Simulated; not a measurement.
# Quasiparticle gap of SiO2 (Ima2), part 2 of 2

Wanted: the gap of SiO2 (Ima2) with a many-body correction, and the time that it takes.

LDA, then G0W0 on it, plane waves, PAW. Known limits of the many-body steps: finite bands, screening cutoff and k mesh; no spin-orbit coupling in G0W0.

So far. Step 2 (The LDA band structure): Over mesh and path the gap is 5.628 eV, from k = (0.000, -0.500, 0.500) to k = Γ. The least direct gap found is 5.912 eV, at k = Γ.

In doubt: masses and optical values from hybrid runs of this build are listed as unsure (in some of the runs), which bears on the screening that GW takes from such a start.

### 3. The quasiparticle correction

G0W0 replaces the xc potential by a self-energy built once from the orbitals of the start. Levels are corrected in the window of bands that the input names, at points of the mesh.

This step: G0W0 on LDA, plane waves, PAW; PAW set soft_1.

File input.yaml:

```yaml
crystal:
  lattice:
    - [-5.1085, 3.97895, 2.47825]
    - [5.1085, -3.97895, 2.47825]
    - [5.1085, 3.97895, -2.47825]
  atoms:
    - { symbol: Si, position: [0.8566, 0.60183, 0.45843] }
    - { symbol: Si, position: [0.1434, 0.39817, 0.54157] }
    - { symbol: Si, position: [0.8566, 0.89817, 0.75477] }
    - { symbol: Si, position: [0.1434, 0.10183, 0.24523] }
    - { symbol: O, position: [0.87536, 0.7641, 0.26992] }
    - { symbol: O, position: [0.49418, 0.60544, 0.73008] }
    - { symbol: O, position: [0.87536, 0.10544, 0.61126] }
    - { symbol: O, position: [0.49418, 0.2641, 0.38874] }
    - { symbol: O, position: [0.9661, 0.79157, 0.67453] }
    - { symbol: O, position: [0.11704, 0.29157, 0.32547] }
    - { symbol: O, position: [0.09431, 0.59431, 0.5] }
    - { symbol: O, position: [0.09431, 0.09431, 0.0] }
kpoints:
  mp_grid: { grid: [4, 4, 4] }
hamiltonian:
  xc: lda
  pseudopotentials: { kind: paw, paw: { folder: soft_1 }, xc_functional: pbe }
scf:
  occupations: { method: fixed }
gw:
  n_empty_bands: 1014
  ecut_chi: 170.0
  qp_bands: [v4, c4]
  qp_kpoints: band_edges
  screening: { model: contour_deformation }
```

Started as:

```
$ dft run input.yaml --threads 3 --pin off --max-ram 92160MiB --backend cuda --events-out ev --progress --plain --runs-dir out --devices 1 --max-vram 13GiB
```

Numbers of over 12 decimals in the logs are rounded to 6 here.

What it wrote:

```text
GPUs: using 1 of 1 available (devices: 1).
[...]
GPU FFT provider: cuFFT
GPU libraries: cuBLAS 13.8.2, cuFFT 12.4.0, cuSOLVER 12.3.4
Crystal: 12 atoms, lattice volume = 201.496 Å³
Basis set: ecut = 420 eV, 3965 PW (Γ)
Bands: 44, of which v1, the nominal top of the filled ones, is band 32 counted from 1 (31 counted from 0)
Symmetry: 4 space group operations
[...]
k-points: 18 of 64 (time reversal used)
[...]
GPU buffer pool allocated for 110592 grid points (all kernels)
[...]
SCF iter   1: F=—  HF=-6896.831460 eV  |F-HF|=—  |Δ(HF+E_count)|=         —  Δρ=1.08e-1  dr2=2.11e1  ethr=3.10e-3  ⟨swp⟩=4.9  Hψ=3246  notcnv=0  defer=148
[...]
SCF iter  10: F=-6890.542976 eV  HF=-6890.542976 eV  |F-HF|=8.23e-9  |Δ(HF+E_count)|=   1.98e-8  Δρ=3.17e-6  dr2=1.64e-8  ethr=1.56e-10  ⟨swp⟩=4.1  Hψ=2402  notcnv=0
SCF 1 converged in 10 iterations: F = -6890.542976 eV  dr2 = 1.64e-8
[...]
NSCF: frozen V_eff on 18 k-points
the band table was solved once the SCF had ended and its energy, with any forces and stress, was formed, with the checks that follow a solve (3606 applications of the Hamiltonian). They found nothing against the state; the energy, forces and stress were not computed again (output.eigenvalues in the input reference)
[...]
G₀W₀ screening: q 1/18
[... further progress lines ...]
[...]
SCF converged after 10 iterations
Free energy (F): -6890.542976 eV
[...]
Internal energy: -6890.542976 eV  (E = F + TS)
E sigma→0 (E₀):  -6890.542976 eV
Fermi energy:    -0.399585 eV
[...]
--- Band table (eV; the first three rows and the last of 18) ---
  k-point 0: bands = [... 28 lower, -1.2637, -1.1095, -0.8448, -0.6832, 5.2285, 8.6747, 8.6933, 8.7502, ... 8 higher]
  k-point 1: bands = [... 28 lower, -1.2822, -1.0408, -0.8134, -0.6249, 5.5983, 7.8210, 8.6565, 8.7221, ... 8 higher]
  k-point 2: bands = [... 28 lower, -1.1184, -1.1121, -0.7222, -0.5875, 6.2869, 6.9121, 8.5869, 8.6902, ... 8 higher]
  k-point 17: bands = [... 28 lower, -1.3955, -0.9810, -0.5105, -0.4875, 7.0862, 7.1689, 7.8616, 8.0395, ... 8 higher]
--- G₀W₀: contour deformation, 6 samples at zero and on the imaginary axis and 2 off it, 64 q-points, 1014 empty bands' worth ---
  eigenvalues of the whole cell's RPA ε∞ on this k-mesh (on a slab, of 1 + 4πα/V) = 1.9647, 2.0246, 2.0597; static W/v taken at q = 0 is 0.494345
  gw.qp_kpoints: band_edges: 18 of 18 stored k-points solved, in 1 pass; an edge of the gap read off the rows below is read off those points alone
    ik  band        ε_KS         Σx   Σc(E_QP)       V_xc       Z   E_QP_lin       E_QP  E_QP is
     0    29     -1.2637   -26.0569     3.9965   -20.0979  0.8000    -3.2628    -3.2262  root
     0    30     -1.1095   -26.0577     3.9086   -20.2117  0.8025    -3.0811    -3.0467  root
     0    31     -0.8448   -26.5283     3.9109   -20.7179  0.8027    -2.7762    -2.7442  root
     0    32     -0.6832   -26.2659     3.8971   -20.4691  0.8027    -2.6151    -2.5827  root
     0    33      5.2285    -6.2643    -3.0029   -10.7038  0.8776     6.6755     6.6651  root
     0    34      8.6747    -5.4006    -3.4480   -10.5791  0.8642    10.4246    10.4052  root
     0    35      8.6933    -5.8934    -3.3042   -10.8336  0.8755    10.3455    10.3292  root
     0    36      8.7502    -8.7380    -3.9135   -14.7399  0.8501    10.8695    10.8385  root
     1    29     -1.2822   -26.0168     3.9725   -20.0810  0.8007    -3.2819    -3.2455  root
     1    30     -1.0408   -26.3396     3.9201   -20.5014  0.8021    -2.9922    -2.9589  root
     1    31     -0.8134   -26.3972     3.8949   -20.5964  0.8030    -2.7515    -2.7192  root
     1    32     -0.6249   -26.3349     3.8931   -20.5482  0.8030    -2.5503    -2.5184  root
     1    33      5.5983    -6.5474    -3.0362   -11.0668  0.8748     7.0928     7.0814  root
     1    34      7.8210    -6.2222    -3.0613   -10.8439  0.8710     9.3959     9.3814  root
     1    35      8.6565    -7.2252    -4.0132   -13.2952  0.8565    10.7420    10.7133  root
     1    36      8.7221    -6.3744    -3.6802   -11.9457  0.8607    10.6368    10.6132  root
     2    29     -1.1184   -26.2945     3.9489   -20.4116  0.8017    -3.0866    -3.0523  root
     2    30     -1.1121   -26.2578     3.9281   -20.3935  0.8022    -3.0824    -3.0482  root
     2    31     -0.7222   -26.4380     3.8765   -20.6651  0.8034    -2.6502    -2.6185  root
     2    32     -0.5875   -26.3650     3.8881   -20.5885  0.8032    -2.5073    -2.4758  root
     2    33      6.2869    -7.6619    -3.3513   -12.7190  0.8645     8.0092     7.9927  root
     2    34      6.9121    -5.1411    -2.6357    -9.0592  0.8827     8.2032     8.1945  root
     2    35      8.5869    -7.6117    -3.8747   -13.4900  0.8557    10.6176    10.5904  root
     2    36      8.6902    -6.8872    -3.9942   -12.9390  0.8581    10.7763    10.7479  root
     3    29     -1.2849   -26.0952     3.9710   -20.1673  0.8008    -3.2778    -3.2418  root
     3    30     -1.1682   -26.1212     3.9257   -20.2550  0.8020    -3.1433    -3.1086  root
     3    31     -0.8080   -26.3332     3.8959   -20.5285  0.8029    -2.7493    -2.7167  root
     3    32     -0.5736   -26.4980     3.8969   -20.7173  0.8029    -2.4886    -2.4573  root
     3    33      5.9811    -6.5823    -3.0074   -11.0798  0.8740     7.4830     7.4712  root
     3    34      8.4239    -8.0137    -3.8046   -13.8325  0.8544    10.4652    10.4380  root
     3    35      8.5061    -6.7592    -3.6515   -12.3083  0.8581    10.4276    10.4037  root
     3    36      8.7201    -7.1049    -3.8347   -12.9237  0.8599    10.7304    10.7041  root
     4    29     -1.3309   -26.0124     3.9689   -20.0751  0.8009    -3.3359    -3.2993  root
     4    30     -1.2045   -26.2151     3.9505   -20.3196  0.8016    -3.1844    -3.1494  root
     4    31     -0.6427   -26.5116     3.8878   -20.7339  0.8032    -2.5640    -2.5325  root
     4    32     -0.5595   -26.4792     3.8921   -20.7040  0.8031    -2.4736    -2.4424  root
     4    33      6.5163    -6.8892    -3.0985   -11.5577  0.8701     8.0999     8.0863  root
     4    34      7.6967    -6.5992    -3.1640   -11.3937  0.8681     9.3431     9.3272  root
     4    35      8.4841    -7.3387    -3.7879   -13.1013  0.8557    10.4850    10.4589  root
     4    36      8.7006    -6.4820    -3.6127   -11.9485  0.8626    10.5769    10.5544  root
[...]
16    33      5.7957    -6.5913    -3.0357   -11.1209  0.8741     7.3012     7.2895  root
    16    34      8.0905    -6.7877    -3.2552   -11.7223  0.8655     9.7875     9.7699  root
    16    35      8.3614    -6.8735    -3.3046   -11.9335  0.8617    10.1367    10.1168  root
    16    36      8.6875    -6.4075    -3.9777   -12.3881  0.8578    10.7175    10.6904  root
    17    29     -1.3955   -25.8209     3.9348   -19.9142  0.8019    -3.4041    -3.3673  root
    17    30     -0.9810   -26.5749     3.9464   -20.7216  0.8017    -2.9204    -2.8877  root
    17    31     -0.5105   -26.4326     3.8876   -20.6618  0.8034    -2.4247    -2.3936  root
    17    32     -0.4875   -26.6475     3.8855   -20.8833  0.8035    -2.3967    -2.3661  root
    17    33      7.0862    -7.9279    -3.4118   -13.1166  0.8615     8.8821     8.8631  root
    17    34      7.1689    -7.0701    -3.2070   -11.9223  0.8654     8.8299     8.8141  root
    17    35      7.8616    -4.7100    -2.6857    -8.6928  0.8823     9.1681     9.1587  root
    17    36      8.0395    -7.7468    -3.4073   -12.9888  0.8588     9.8957     9.8742  root
```

Run time: 4.2 min. Hardware: 1 × NVIDIA H100 80GB HBM3 (shared by 6 runs) with 3 threads of AMD EPYC 7R13 (Zen 3), shared host; peak memory 5.3 GiB; 7.3 min of CPU time.

Numbers from this step:

- bands summed: 1046
- RPA ε∞ on this mesh (eigenvalues): 1.965, 2.025, 2.060
- plane waves in the screening matrix: 1007
- q-points in the mesh: 64
- G0W0 gap over the corrected points: 8.927 eV
- k of the valence top: 0, -0.5, -0.5
- k of the conduction bottom: 0, 0, 0
- starting gap on the mesh: 5.628 eV
- Z at the valence top: 0.8031
- Z at the conduction bottom: 0.8776
- least direct G0W0 gap over the corrected points: 9.248 eV

Over all 18 irreducible mesh points the G0W0 gap is 8.927 eV, from k = (0.000, -0.500, -0.500) to k = Γ. The LDA gap of this run on the mesh is 5.628 eV. The two states that bound the G0W0 gap lie that far apart at the start, so the correction of the gap is 8.927 − 5.628 = +3.299 eV. The start of this run differs from the step before in mesh (6×6×6 and 4×4×4).

Labels follow the order of the start: v1 is the top filled band, c1 the lowest empty one; levels that stay degenerate share a row, the window can cut a multiplet, doubted levels are not marked in this list, bands outside the window were not corrected, and the list may be a part of the corrected levels. Levels before and after the correction, in eV, zero at the valence-band top of each column:

```
           conduction bottom  valence top
Kohn-Sham               5.63         0.00
     G0W0               8.93         0.00
```

|  | level | occupation | energy (eV) |
| --- | --- | --- | --- |
| Kohn-Sham | Γ v3 | 2 | -0.710 |
| Kohn-Sham | Γ v2 | 2 | -0.445 |
| Kohn-Sham | Γ v1 | 2 | -0.284 |
| Kohn-Sham | Γ c1 | 0 | 5.628 |
| Kohn-Sham | Γ c2 | 0 | 9.074 |
| Kohn-Sham | Γ c3 | 0 | 9.093 |
| Kohn-Sham | (0 -0.5 -0.5) v3 | 2 | -0.780 |
| Kohn-Sham | (0 -0.5 -0.5) v2 | 2 | -0.465 |
| Kohn-Sham | (0 -0.5 -0.5) v1 | 2 | 0.000 |
| Kohn-Sham | (0 -0.5 -0.5) c1 | 0 | 7.866 |
| Kohn-Sham | (0 -0.5 -0.5) c2 | 0 | 8.501 |
| Kohn-Sham | (0 -0.5 -0.5) c3 | 0 | 8.704 |
| G0W0 | Γ v3 | 2 | -0.785 |
| G0W0 | Γ v2 | 2 | -0.482 |
| G0W0 | Γ v1 | 2 | -0.321 |
| G0W0 | Γ c1 | 0 | 8.927 |
| G0W0 | Γ c2 | 0 | 12.667 |
| G0W0 | Γ c3 | 0 | 12.591 |
| G0W0 | (0 -0.5 -0.5) v3 | 2 | -0.865 |
| G0W0 | (0 -0.5 -0.5) v2 | 2 | -0.510 |
| G0W0 | (0 -0.5 -0.5) v1 | 2 | 0.000 |
| G0W0 | (0 -0.5 -0.5) c1 | 0 | 11.571 |
| G0W0 | (0 -0.5 -0.5) c2 | 0 | 12.021 |
| G0W0 | (0 -0.5 -0.5) c3 | 0 | 12.621 |

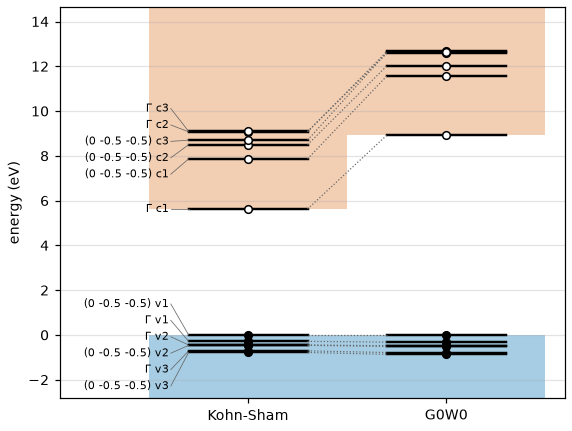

Levels before and after the correction. Shaded: valence and conduction bands. Filled marks are occupied levels, open marks empty ones.

The parts of the quasiparticle energy for the two states that bound the G0W0 gap, in eV on the run's own scale (QP = start + Σx + Σc − Vxc, with Σc at the quasiparticle energy):

| edge | k | band | start | Σx | Σc | Vxc | Z | QP |
| --- | --- | --- | --- | --- | --- | --- | --- | --- |
| valence top | (0.000, -0.500, -0.500) | 32 | −0.400 | −26.774 | 3.894 | −21.018 | 0.803 | −2.262 |
| conduction bottom | Γ | 33 | 5.229 | −6.264 | −3.003 | −10.704 | 0.878 | 6.665 |

### 4. Side by side

Each gap is the least one over the points named; times are wall times on shared hosts, not benchmarks. A G0W0 time includes the run's own self-consistent start. Rows marked * are further runs, not shown as steps, whose inputs differ from the G0W0 step on the same start in the columns given; solver thresholds can differ too. Symmetry makes (0.000, -0.500, 0.500) and (0.000, -0.500, -0.500) one point.

| level | mesh | files, cutoff | bands summed, screening | points | gap (eV) | valence top | conduction bottom | least direct gap (eV) | time |
| --- | --- | --- | --- | --- | --- | --- | --- | --- | --- |
| LDA | 6×6×6 | soft_1 PAW, 420 eV | - | mesh and path | 5.628 | (0.000, -0.500, 0.500) | Γ | 5.912 | 18 s |
| G0W0@LDA* | 4×4×4 | soft_1 PAW, 420 eV | 198, 51 eV | all 18 irreducible mesh points | 8.601 | (0.000, -0.500, -0.500) | Γ | 8.937 | 41 s |
| G0W0@LDA* | 4×4×4 | soft_1 PAW, 420 eV | 503, 102 eV | all 18 irreducible mesh points | 8.716 | (0.000, -0.500, -0.500) | Γ | 9.048 | 66 s |
| G0W0@LDA | 4×4×4 | soft_1 PAW, 420 eV | 1046, 170 eV | all 18 irreducible mesh points | 8.927 | (0.000, -0.500, -0.500) | Γ | 9.248 | 4.2 min |
| G0W0@LDA* | 2×2×2 | soft_1 PAW, 420 eV | 503, 102 eV | all 5 irreducible mesh points | 8.754 | (0.000, -0.500, -0.500) | Γ | 9.088 | 18 s |
| G0W0@LDA* | 4×4×4 | soft_1 PAW, 420 eV | 503, 102 eV, plasmon pole | all 18 irreducible mesh points | 8.687 | (0.000, -0.500, -0.500) | Γ | 9.022 | 2.4 min |

### 5. Results

* LDA gap over mesh and path: 5.628 eV, from k = (0.000, -0.500, 0.500) to k = Γ
* G0W0@LDA gap over all 18 irreducible mesh points: 8.927 eV, from k = (0.000, -0.500, -0.500) to k = Γ
* GW settings: 4×4×4 mesh, 1014 empty bands, screening to 170 eV, PAW set soft_1 files
* known limits: finite bands, screening cutoff and k mesh; no spin-orbit coupling in G0W0

In words: Over all 18 irreducible mesh points the G0W0 gap is 8.927 eV, from k = (0.000, -0.500, -0.500) to k = Γ. The LDA gap of this run on the mesh is 5.628 eV. The two states that bound the G0W0 gap lie that far apart at the start, so the correction of the gap is 8.927 − 5.628 = +3.299 eV. The valence state moves by −2.262 − (−0.400) = −1.862 eV and the conduction state by 6.665 − 5.229 = +1.436 eV, on the run's own scale; with 198 bands the edge states move by −1.431 and +1.541 eV, so the split between the edges depends on the bands and cutoff. Both edges that LDA shows over mesh and path lie at k points where levels were corrected. Levels at other points were not corrected, so a lower G0W0 gap elsewhere in the zone is not ruled out. From 198 bands and 51 eV to 1046 bands and 170 eV the gap moves by 8.927 − 8.601 = +0.326 eV (rung by rung 8.601, 8.716, 8.927 eV); bands and screening cutoff rise together, so their parts are not told apart. A line in one over the bands through the two highest rungs gives 8.927 + (8.927 − 8.716) × 503 / (1046 − 503) = 9.122 eV, and through the pair below 8.716 + (8.716 − 8.601) × 198 / (503 − 198) = 8.791 eV. The two differ by 0.331 eV, not under the 0.030 eV asked, so the law does not hold well over these rungs and the limit is not known. With the 2×2×2 mesh in place of the 4×4×4 mesh and all else as in the G0W0@LDA row with 503 bands, the gap differs by 8.754 − 8.716 = +0.038 eV, and that of the start by 5.627 − 5.628 = −0.001 eV. With the plasmon pole model in place of the contour deformation model and all else as in the G0W0@LDA row with 503 bands, the gap differs by 8.687 − 8.716 = −0.029 eV. G0W0 on other starts in this series, not shown as steps and not all at these settings: 9.373 eV on HSE06 (4×4×4, soft_1 PAW, 503 bands, 102 eV) and 9.571 eV on PBE0 (4×4×4, soft_1 PAW, 503 bands, 102 eV). The G0W0 runs are scalar-relativistic. G0W0@LDA runs of this series with other atomic data on the same mesh, not shown as steps, give 8.735 eV (hard PAW, 930 eV, 503 bands, screening to 102 eV; the table's row with the same empty bands and screening cutoff has 8.716 eV); where bands and cutoffs differ too, the part of the files is not isolated.

[Paths, hosts, dates, memory and timing lines, banners, echoed tables and standing remarks are left out of the program output.]

[Logs are printed without paths, hosts, clocks, repeated set-up lines and the standing remarks that a program may print on its own settings, such as how far it seeks lower states.]

[Runs of the session that timed out or met a known fault of the program may be left out.]

[Cells called generated may have been cut or substituted from an entry of the Crystallography Open Database or the Materials Project.]

[Hosts, paths, dates, database ids (printed as entryN), source tags and the programs' standing remarks are cut or masked in the printed files.]

[Where an RPA ε∞ is given, it is that of the G0W0 mesh and is not shown converged in it. Names of k-points follow the symmetry that the program found, which can be lower than the space group named. Band edges on a path are those of the sampled points; other points can move an edge, and change direct to indirect where valleys lie close.]

[Hybrid gaps are those of their k-mesh and are not shown converged in it.]
